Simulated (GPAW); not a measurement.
Consider SiS2 (I-42d).

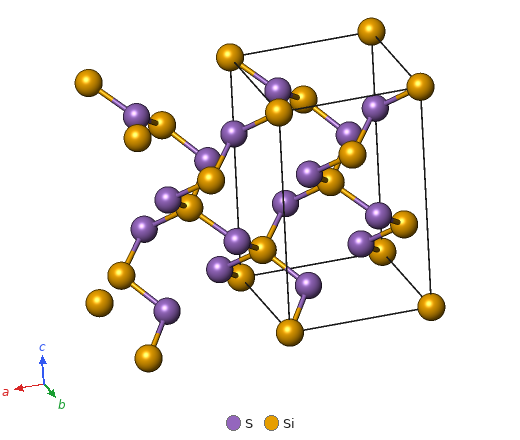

The structure (sulfur purple, silicon orange). Bonds to atoms that aren't drawn are left out. 2×1×1 conventional cells are drawn. Some periodic images of atoms are drawn too.

```xyz
6
Lattice="-2.7100 2.7100 4.3590 2.7100 -2.7100 4.3590 2.7100 2.7100 -4.3590" Properties=species:S:1:pos:R:3 pbc="T T T"
S     4.0650    1.2314   -1.0897
S     1.4786    1.3550    5.4487
S    -1.3550    1.4786    3.2692
S     1.2314    1.3550    1.0897
Si    0.0000    2.7100    2.1795
Si    0.0000    0.0000    0.0000
```

Absorber: atom 1, with 2 Si at 2.13 Å (bent, 109°, site symmetry 2). Method: GPAW, LDA, full core hole (charged cell), 24-atom cell with 7.7 Å between holes, 2×2×2 k points, dipole transitions, Gaussian full width 0.9 eV up to 4 eV, rising linearly to 3.5 eV at 25 eV.

Q: Predict the near-edge structure at the S K edge.

Main maxima up to 24 eV above the zero (height): 0.4 eV (3.04), 3.1 eV (0.95), 6.9 eV (1.22) and 16.3 eV (1.04). A K edge sees empty p states on the absorber. The total-energy difference plus the lowest empty eigenvalue puts the zero at 2475.24 eV. One term is added: -16.82 eV, since the hole is spin-paired here and a spin-polarised one costs that much less in the free atom (computed apart). The photon energy is then 2458.42 eV. The functional and the charged cell's background leave an error in such absolute values: in the free atom LDA prices this hole 9.1 eV below PBE (computed apart), and PBE is itself good to a few eV.

The S K spectrum (energy from the lowest empty level; intensity scaled to a mean of 1 over the first 20 eV; polarised curves are means over the symmetry-equivalent atoms):

```
E (eV)  isotropic  ε ⊥ c  ε ∥ c
  -2.0       0.00   0.00   0.00
  -0.5       0.36   0.41   0.25
   1.0       1.53   1.70   1.19
   2.5       0.85   0.77   1.02
   4.0       0.86   0.77   1.05
   5.5       1.01   1.03   0.96
   7.0       1.21   1.33   0.99
   8.5       0.82   0.71   1.02
  10.0       0.80   0.78   0.82
  11.5       0.82   0.85   0.75
  13.0       0.83   0.86   0.78
  14.5       0.86   0.82   0.93
  16.0       1.04   1.03   1.05
  17.5       0.95   1.01   0.84
  19.0       0.86   0.89   0.81
  20.5       0.81   0.79   0.86
  22.0       0.78   0.77   0.79
  23.5       0.76   0.79   0.70
  25.0       0.76   0.79   0.69
  26.5       0.76   0.80   0.69
  28.0       0.72   0.72   0.71
  29.5       0.68   0.66   0.74
```

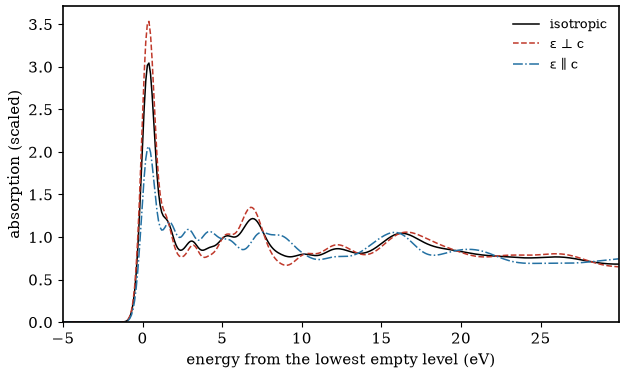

The S K edge.

The mesh is coarse (0.41 Å⁻¹ between points), so small maxima may be mesh ripples. The structure is a published determination, not relaxed.

Run times and hardware (GPAW, LDA, SiS2, cutoff 430 eV), all on 4 MPI ranks of Arm Neoverse V1, shared host:

| run | atoms | k-mesh | spectrum's k-mesh | empty bands | core hole | wall time |
| --- | --- | --- | --- | --- | --- | --- |
| SCF | 6 | 5×5×5 | – | – | – | 23 s |
| core-level spectrum | 24 | 2×2×2 | 2×2×2 | 306 | FCH | 9.1 min |

[Banner, clock and machine lines of the logs are left out without a mark of their own.]

[Logs are printed without paths, hosts, clocks, repeated set-up lines and the standing remarks that a program may print on its own settings, such as how far it seeks lower states.]

[Hosts, paths, dates, database ids (printed as entryN), source tags and the programs' standing remarks are cut or masked in the printed files.]

[Lists of maxima count a maximum above −3 eV only where it reaches 4 % of the highest in the window and stands out from its surroundings by 2 % of it (1.5 % where it reaches 55 %); shoulders and weaker maxima are passed over, and of the rest the first, up to two pre-edge ones and the few strongest are named.]
